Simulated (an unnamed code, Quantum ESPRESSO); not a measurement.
# BaO (P6_3/mmc): third-order response, part 2 of 4

Wanted: vibrational spectra of BaO (P6_3/mmc) from linear and non-linear response.

Quantum ESPRESSO 8.0 development, patched; DFT LDA, scalar-relativistic, plane waves, PseudoDojo norm-conserving pseudopotentials.

So far. Step 2 (A probe with smearing): A gap of 2.3 eV opens on this mesh, so the crystal is taken as an insulator; the start stands at -5.5 GPa. Step 4 (Self-consistent run for the response): The cell stands at -0.018 GPa, close enough for phonons. The relaxed cell has a = 3.720, c = 6.489 Å (conventional setting).

### Step 5. Zone-centre response

At q = 0 one unit cell holds all displacements; symmetry groups them into irreducible representations that are solved one by one. The response to a field gives ε∞ and the Born charges, which polar modes need. Third-order response adds the Raman tensors.

Contents of ph.in:

```
phonons
 &inputph
    prefix='x',
    outdir='./tmp',
    fildyn='g.dyn',
    tr2_ph=1.0d-18,
    epsil=.true.,
    lraman=.true.,
    elop=.true.,
 /
0.000000000000 0.000000000000 0.000000000000
```

Launch:

```console
> OMP_NUM_THREADS=1 mpirun -n 16 ph.x -nk 16 -in ph.in > ph.out
```

The log of the run:

```text
[banners, grids, parts of the stress and lines that vanish by symmetry left out]
[banner, memory and clock lines left out]
Program PHONON v.8.0dev

[...]
(   1q-points):
[...]
Exchange-correlation= PW
                           (   1   4   0   0   0   0   0)
[...]
kinetic-energy cut-off    =      84.0000  Ry
     charge density cut-off    =     336.0000  Ry
     convergence threshold     =      1.0E-18
[...]
Exchange-correlation= PW
                           (   1   4   0   0   0   0   0)
[...]
q = (   0.0000000   0.0000000   0.0000000 )
     25 Sym.Ops. (with q -> -q+G )
     G cutoff =  420.4999  (  54665 G-vectors)     FFT grid: ( 45, 45, 72)
     number of k points=    48
[...]
Mode symmetry, D_6h(6/mmm) point group:
[...]
Dielectric constant
[...]
End of electric fields calculation
          Dielectric constant in cartesian axis
          (       4.621445294      -0.000000000       0.000000000 )
          (      -0.000000000       4.621445294       0.000000000 )
          (       0.000000000       0.000000000       4.918481631 )
          Effective charges (d Force / dE) in cartesian axis without acoustic sum rule applied (asr)
           atom    1  Ba    Mean Z*:        2.61840
      Ex  (        2.43971        0.00000        0.00000 )
      Ey  (        0.00000        2.43971        0.00000 )
      Ez  (        0.00000       -0.00000        2.97580 )
           atom    2  Ba    Mean Z*:        2.61840
      Ex  (        2.43971        0.00000        0.00000 )
      Ey  (        0.00000        2.43971        0.00000 )
      Ez  (        0.00000        0.00000        2.97580 )
           atom    3  O     Mean Z*:       -2.61846
      Ex  (       -2.43977       -0.00000        0.00000 )
      Ey  (        0.00000       -2.43977        0.00000 )
      Ez  (        0.00000       -0.00000       -2.97586 )
           atom    4  O     Mean Z*:       -2.61846
      Ex  (       -2.43977       -0.00000        0.00000 )
      Ey  (        0.00000       -2.43977        0.00000 )
      Ez  (        0.00000        0.00000       -2.97586 )
          Effective charges Sum: Mean:       -0.00012
[...]
Effective charges (d Force / dE) in cartesian axis with asr applied:
           atom    1  Ba    Mean Z*:        2.61843
[...]
atom    2  Ba    Mean Z*:        2.61843
[...]
atom    3  O     Mean Z*:       -2.61843
[...]
atom    4  O     Mean Z*:       -2.61843
[...]
Dielectric constant from finite-differences
          (       4.621502048      -0.000000000       0.000000000 )
          (      -0.000000000       4.621502048       0.000000000 )
          (      -0.000000000      -0.000000000       4.918459351 )
[...]
(       0.000000000       0.000000000       0.000000000 )
          (      -0.000000000       0.000000000       0.000000000 )
          (       0.000000000       0.000000000       0.000000000 )
          (      -0.000000000       0.000000000      -0.000000000 )
          (      -0.000000000      -0.000000000       0.000000000 )
          (       0.000000000       0.000000000      -0.000000000 )
          (       0.000000000      -0.000000000      -0.000000000 )
          (       0.000000000       0.000000000      -0.000000000 )
[...]
(       0.000000000       0.000000000       0.000000000 )
          (       0.000000000       0.000000000       0.000000000 )
          (      -0.000000000      -0.000000000       0.000000000 )
          (      -0.000000000       0.000000000       0.000000000 )
          (       0.000000000       0.000000000       0.000000000 )
[...]
Representation #   1 mode #   1
[...]
End of self-consistent calculation
     Convergence has been achieved
     Representation #   2 modes #   2   3
[...]
End of self-consistent calculation
     Convergence has been achieved
     Representation #   3 mode #   4
[...]
End of self-consistent calculation
     Convergence has been achieved
     Representation #   4 mode #   5
[...]
End of self-consistent calculation
     Convergence has been achieved
     Representation #   5 mode #   6
[...]
End of self-consistent calculation
     Convergence has been achieved
     Representation #   6 modes #   7   8
[...]
End of self-consistent calculation
     Convergence has been achieved
     Representation #   7 modes #   9  10
[...]
End of self-consistent calculation
     Convergence has been achieved
     Representation #   8 modes #  11  12
[...]
End of self-consistent calculation
     Convergence has been achieved
[...]
Dielectric constant in cartesian axis
          (       4.621445294      -0.000000000       0.000000000 )
          (      -0.000000000       4.621445294       0.000000000 )
          (       0.000000000       0.000000000       4.918481631 )
          Effective charges (d Force / dE) in cartesian axis without acoustic sum rule applied (asr)
           atom    1  Ba    Mean Z*:        2.61840
      Ex  (        2.43971        0.00000        0.00000 )
      Ey  (        0.00000        2.43971        0.00000 )
      Ez  (        0.00000       -0.00000        2.97580 )
           atom    2  Ba    Mean Z*:        2.61840
      Ex  (        2.43971        0.00000        0.00000 )
      Ey  (        0.00000        2.43971        0.00000 )
      Ez  (        0.00000        0.00000        2.97580 )
           atom    3  O     Mean Z*:       -2.61846
      Ex  (       -2.43977       -0.00000        0.00000 )
      Ey  (        0.00000       -2.43977        0.00000 )
      Ez  (        0.00000       -0.00000       -2.97586 )
           atom    4  O     Mean Z*:       -2.61846
      Ex  (       -2.43977       -0.00000        0.00000 )
      Ey  (        0.00000       -2.43977        0.00000 )
      Ez  (        0.00000        0.00000       -2.97586 )
          Effective charges Sum: Mean:       -0.00012
[...]
Effective charges (d Force / dE) in cartesian axis with asr applied:
           atom    1  Ba    Mean Z*:        2.61843
[...]
atom    2  Ba    Mean Z*:        2.61843
[...]
atom    3  O     Mean Z*:       -2.61843
[...]
atom    4  O     Mean Z*:       -2.61843
[...]
q = (    0.000000000   0.000000000   0.000000000 )
[...]
freq (    1) =      -0.056074 [THz] =      -1.870420 [cm-1]
     freq (    2) =       0.021349 [THz] =       0.712133 [cm-1]
     freq (    3) =       0.021349 [THz] =       0.712133 [cm-1]
     freq (    4) =       2.665988 [THz] =      88.927776 [cm-1]
     freq (    5) =       2.665988 [THz] =      88.927776 [cm-1]
     freq (    6) =       4.686218 [THz] =     156.315410 [cm-1]
     freq (    7) =       5.250544 [THz] =     175.139283 [cm-1]
     freq (    8) =       5.405375 [THz] =     180.303912 [cm-1]
     freq (    9) =       5.405375 [THz] =     180.303912 [cm-1]
     freq (   10) =       6.962172 [THz] =     232.233054 [cm-1]
     freq (   11) =       6.962172 [THz] =     232.233054 [cm-1]
     freq (   12) =      13.150927 [THz] =     438.667719 [cm-1]
[...]
Mode symmetry, D_6h(6/mmm) point group:
     freq (   1-   1) =         -1.9  [cm-1]   --> A_2u            I
     freq (   2-   3) =          0.7  [cm-1]   --> E_1u            I
     freq (   4-   5) =         88.9  [cm-1]   --> E_2g            R
     freq (   6-   6) =        156.3  [cm-1]   --> A_2u            I
     freq (   7-   7) =        175.1  [cm-1]   --> B_1g
     freq (   8-   9) =        180.3  [cm-1]   --> E_2u
     freq (  10-  11) =        232.2  [cm-1]   --> E_1u            I
     freq (  12-  12) =        438.7  [cm-1]   --> B_2u
```

Numbers from this step:

```yaml
miss_of_the_charge_sum_rule: 1.20e-4 e
largest_acoustic_frequency_at_the_zone_centre_before_the_sum_rule: -1.87 cm⁻¹
highest_optical_zone_centre_mode_no_lo_to_term: 438.7 cm⁻¹
lowest_optical_zone_centre_mode: 88.93 cm⁻¹
mean_high_frequency_dielectric_constant: 4.720
largest_born_charge_in_size_third_of_the_trace: 2.619 e
```

Born charge (rows field, columns displacement), before the sum rule (e), principal values of the symmetric part by kind of site:

```
atom  atoms with these values    low  middle   high   mean
 Ba1                        2   2.44    2.44   2.98   2.62
  O3                        2  -2.98   -2.44  -2.44  -2.62
```

In full for O3:

```
-2.44  0.00  0.00
 0.00 -2.44  0.00
 0.00  0.00 -2.98
```

High-frequency dielectric tensor:

```
4.62 0.00 0.00
0.00 4.62 0.00
0.00 0.00 4.92
```

The acoustic modes at Γ come out as far as 1.9 cm⁻¹ from zero, where they should vanish, a small numerical error; the Born charges miss their sum rule by 1.2e-4 e, which is good.

### Step 6. Modes with the sum rule

A rigid shift of the crystal must cost nothing, but grids and finite bases break this; the acoustic sum rule is imposed before the matrix is diagonalised again. With Born charges the intensities follow, and the static dielectric tensor.

Contents of dynmat.in:

```
 &input
    fildyn='g.dyn',
    asr='crystal',
    fileig='dynmat.eig',
    lperm=.true.,
 /
```

Launch:

```console
> dynmat.x -in dynmat.in > dynmat.out
```

The log of the run:

```text
[banner, memory and clock lines left out]
Program DYNMAT v.8.0dev

     Reading Dynamical Matrix from file g.dyn
     ...Force constants read
     ...epsilon and Z* read
     ...Raman cross sections read
     Acoustic Sum Rule: || Z*(ASR) - Z*(orig)|| =    1.074353E-04
     Acoustic Sum Rule: ||dyn(ASR) - dyn(orig)||=    3.630328E-05
     A direction for q was not specified:TO-LO splitting will be absent

     Polarizability (A^3 units)
     multiply by 0.446398 for Clausius-Mossotti correction (not under assume_isolated = 'mt')
        22.406743   -0.000000    0.000000
        -0.000000   22.406743    0.000000
         0.000000    0.000000   24.244578

     IR activities are in (D/A)^2/amu units
     Raman activities are in A^4/amu units
     multiply Raman by 0.039709 for Clausius-Mossotti correction (not under assume_isolated = 'mt')

# mode   [cm-1]    [THz]      IR          Raman   depol.fact
    1     -0.00   -0.0000    0.0000         0.0000    0.7500
    2      0.00    0.0000    0.0000         0.0000    0.5435
    3      0.00    0.0000    0.0000         0.0000    0.7500
    4     88.93    2.6660    0.0000         4.4287    0.7500
    5     88.93    2.6660    0.0000         4.4287    0.7500
    6    156.38    4.6882   28.5155         0.0000    0.3313
    7    175.14    5.2505    0.0000         0.0000    0.6329
    8    180.30    5.4054    0.0000         0.0000    0.7500
    9    180.30    5.4054    0.0000         0.0000    0.7500
   10    232.22    6.9619   19.1669         0.0000    0.7500
   11    232.22    6.9619   19.1669         0.0000    0.7498
   12    438.67   13.1509    0.0000         0.0000    0.7079

Electronic dielectric permittivity tensor (relative, adimensional)
         4.621445   -0.000000    0.000000
        -0.000000    4.621445    0.000000
         0.000000    0.000000    4.918482

 ... with zone-center polar mode contributions
        14.370898    0.000000    0.000000
         0.000000   14.370898    0.000000
         0.000000    0.000000   36.904317

)
[end of the log left out, with the tail of the file of modes that dynmat.x writes under the same name]
```

Numbers from this step:

* mean static dielectric constant: 21.88

Unit eigenvectors of the mass-weighted matrix after the sum rule; no LO-TO term. The modes at Γ (shares of kinetic energy by element, %):

```
mode  frequency (cm⁻¹)  symmetry  Ba %  O %
   1               0.0  acoustic    90   10
   2               0.0  acoustic    90   10
   3               0.0  acoustic    90   10
   4              88.9       E2g   100    0
   5              88.9       E2g   100    0
   6             156.4       A2u    10   90
   7             175.1       B1g   100    0
   8             180.3       E2u     0  100
   9             180.3       E2u     0  100
  10             232.2       E1u    10   90
  11             232.2       E1u    10   90
  12             438.7       B2u     0  100
```

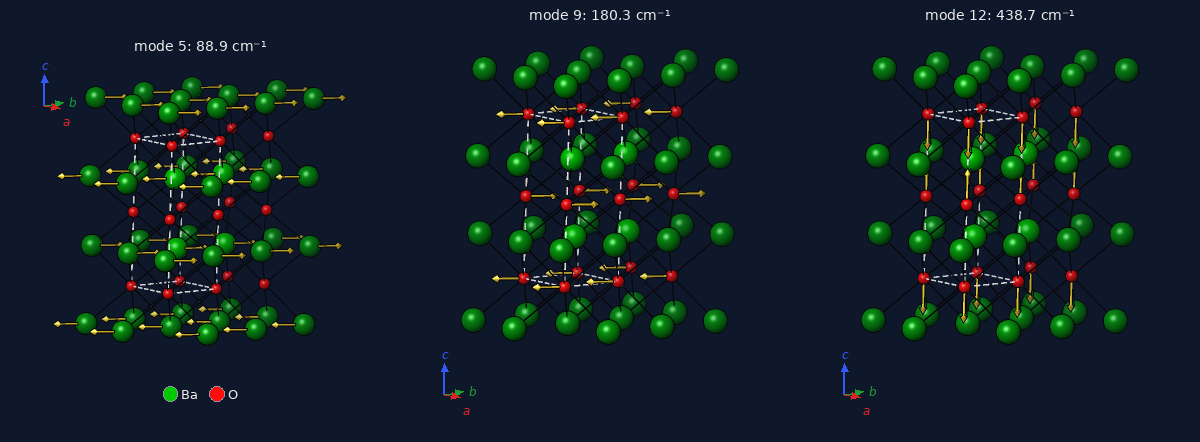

Displacement patterns of modes 5, 9 and 12 at Γ; arrows are exaggerated. 1×2×1 cells are drawn. Some periodic images of atoms are drawn too.

Degenerate modes summed, no LO-TO term. Infrared lines, with heights relative to the strongest:

```
position (cm⁻¹)  lines merged  label  IR intensity, relative
             89             2    E2g                     0.0
            156             1    A2u                      74
            175             1    B1g                     0.0
            180             2    E2u                     0.0
            232             2    E1u                     100
            439             1    B2u                     0.0
```

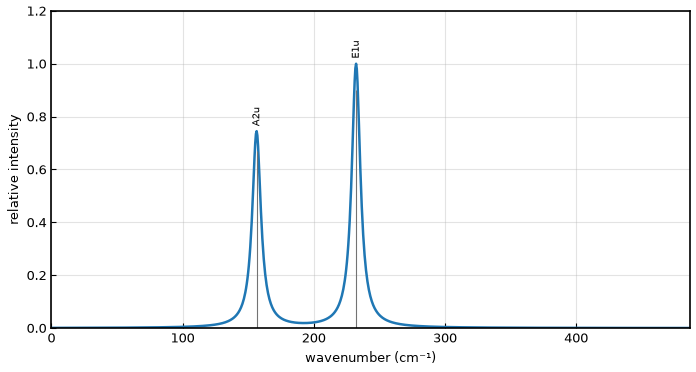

The infrared spectrum, broadened with Lorentzians of width 8 cm⁻¹; bars mark the lines.

Degenerate modes summed. Lines of the Raman spectrum (strongest = 100):

```
position (cm⁻¹)  lines merged  label  Raman activity, relative
             89             2    E2g                       100
            156             1    A2u                       0.0
            175             1    B1g                       0.0
            180             2    E2u                       0.0
            232             2    E1u                       0.0
            439             1    B2u                       0.0
```

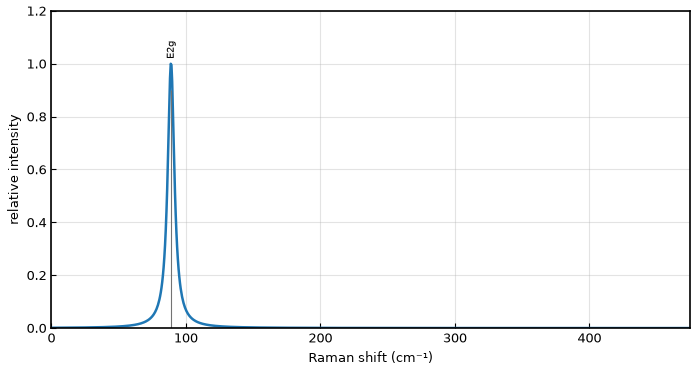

The Raman spectrum, broadened with Lorentzians of width 6 cm⁻¹; bars mark the lines.

Static dielectric tensor (ions relaxed, fixed cell):

```
14.37  0.00  0.00
 0.00 14.37  0.00
 0.00  0.00 36.90
```

The rule moves no optical mode by more than 0.1 cm⁻¹.

### Step 7. Sum rules set otherwise: a sum rule for molecules or wires on a crystal

This rule also removes rotations, which suits molecules and not a crystal; it is tried to see the harm.

Contents of dynmat.in:

```
 &input
    fildyn='g.dyn',
    asr='zero-dim',
    fileig='dynmat.eig',
    lperm=.true.,
 /
```

Launch:

```console
> dynmat.x -in dynmat.in > dynmat.out
```

The log of the run:

```text
[banner, memory and clock lines left out]
Program DYNMAT v.8.0dev

     Reading Dynamical Matrix from file g.dyn
     ...Force constants read
     ...epsilon and Z* read
     ...Raman cross sections read
     Warning: this looks like a crystal, not a molecule in a box: use asr = 'crystal'
     Acoustic Sum Rule: || Z*(ASR) - Z*(orig)|| =    4.572802E-01
     Acoustic Sum Rule: ||dyn(ASR) - dyn(orig)||=    2.198670E-01
     Message from routine dynmat:
     WARNING: the charges keep any dipole. Ignore the strengths of the modes set to zero; with q typed a rigid rotation may get a frequency
     A direction for q was not specified:TO-LO splitting will be absent

     Polarizability (A^3 units)
     multiply by 0.446398 for Clausius-Mossotti correction (not under assume_isolated = 'mt')
        22.406743   -0.000000    0.000000
        -0.000000   22.406743    0.000000
         0.000000    0.000000   24.244578

     IR activities are in (D/A)^2/amu units
     Raman activities are in A^4/amu units
     multiply Raman by 0.039709 for Clausius-Mossotti correction (not under assume_isolated = 'mt')

# mode   [cm-1]    [THz]      IR          Raman   depol.fact
    1     -0.00   -0.0000    2.7795         2.4646    0.7500
    2     -0.00   -0.0000    0.3605         0.3429    0.7500
    3      0.00    0.0000    0.2268         0.1161    0.7500
    4      0.00    0.0000    1.3723         3.0826    0.7500
    5      0.00    0.0000    0.3561         0.3781    0.7500
    6      0.00    0.0000   15.2910         0.1934    0.7500
    7    122.48    3.6719    1.1862         1.6936    0.7500
    8    157.93    4.7347   22.1401         0.2925    0.7500
    9    176.88    5.3029    8.1136         0.2733    0.7500
   10    224.49    6.7299   11.4546         0.0110    0.7500
   11    230.14    6.8995    3.4197         0.0092    0.7500
   12    438.67   13.1509    0.0000         0.0000    0.7500

Electronic dielectric permittivity tensor (relative, adimensional)
         4.621445   -0.000000    0.000000
        -0.000000    4.621445    0.000000
         0.000000    0.000000    4.918482

 ... with zone-center polar mode contributions
        10.544167   -1.860964    7.917530
        -1.860964   17.088133   -1.472022
         7.917530   -1.472022   28.166889

[end of the log left out, with the tail of the file of modes that dynmat.x writes under the same name]
```

The run ended normally, but on settings that are not sound.

The fault: a sum rule for molecules or wires on a crystal; 3 optical modes are projected out to zero frequency, as if they were rotations, and the static dielectric tensor is spoilt.

For a crystal the rule has to be 'simple' or 'crystal'.

Zone-centre frequencies as printed; negative means imaginary. Modes:

```
mode  frequency (cm⁻¹)
   1                 0
   2                 0
   3                 0
   4                 0
   5                 0
   6                 0
   7             122.5
   8             157.9
   9             176.9
  10             224.5
  11             230.1
  12             438.7
```

### Step 8. Sum rules set otherwise (asr no)

Without the rule the raw error of the acoustic modes shows.

Contents of dynmat.in:

```
 &input
    fildyn='g.dyn',
    asr='no',
    fileig='dynmat.eig',
    lperm=.true.,
 /
```

Launch:

```console
> dynmat.x -in dynmat.in > dynmat.out
```

The log of the run:

```text
[banner, memory and clock lines left out]
Program DYNMAT v.8.0dev

     Reading Dynamical Matrix from file g.dyn
     ...Force constants read
     ...epsilon and Z* read
     ...Raman cross sections read
     A direction for q was not specified:TO-LO splitting will be absent

     Polarizability (A^3 units)
     multiply by 0.446398 for Clausius-Mossotti correction (not under assume_isolated = 'mt')
        22.406743   -0.000000    0.000000
        -0.000000   22.406743    0.000000
         0.000000    0.000000   24.244578

     IR activities are in (D/A)^2/amu units
     Raman activities are in A^4/amu units
     multiply Raman by 0.039709 for Clausius-Mossotti correction (not under assume_isolated = 'mt')

# mode   [cm-1]    [THz]      IR          Raman   depol.fact
    1     -1.87   -0.0561    0.0000         0.0000    0.3333
    2      0.71    0.0214    0.0000         0.0000    0.7499
    3      0.71    0.0214    0.0000         0.0000    0.7500
    4     88.93    2.6660    0.0000         4.4287    0.7500
    5     88.93    2.6660    0.0000         4.4287    0.7500
    6    156.32    4.6862   28.5161         0.0000    0.3333
    7    175.14    5.2505    0.0000         0.0000    0.5808
    8    180.30    5.4054    0.0000         0.0000    0.7500
    9    180.30    5.4054    0.0000         0.0000    0.7500
   10    232.23    6.9622   19.1672         0.0000    0.7499
   11    232.23    6.9622   19.1672         0.0000    0.7500
   12    438.67   13.1509    0.0000         0.0000    0.7022

Electronic dielectric permittivity tensor (relative, adimensional)
         4.621445   -0.000000    0.000000
        -0.000000    4.621445    0.000000
         0.000000    0.000000    4.918482

 ... with zone-center polar mode contributions
        14.370398   -0.000000   -0.000000
        -0.000000   14.370398   -0.000000
        -0.000000   -0.000000   36.931945

[end of the log left out, with the tail of the file of modes that dynmat.x writes under the same name]
```

Numbers from this step:

```yaml
mean_static_dielectric_constant: 21.89
```

Zone-centre frequencies as printed; negative means imaginary. Modes:

```
mode  frequency (cm⁻¹)
   1             -1.87
   2              0.71
   3              0.71
   4             88.93
   5             88.93
   6             156.3
   7             175.1
   8             180.3
   9             180.3
  10             232.2
  11             232.2
  12             438.7
```

Against the first rule no mode moves by more than 1.9 cm⁻¹.

(Continued in part 3 of 4.)

[Host names and launcher messages were left out of these logs when they were recorded.]

[Logs are printed without paths, hosts, clocks, repeated set-up lines and the standing remarks that a program may print on its own settings, such as how far it seeks lower states.]

[Hosts, paths, dates, database ids (printed as entryN), source tags and the programs' standing remarks are cut or masked in the printed files.]
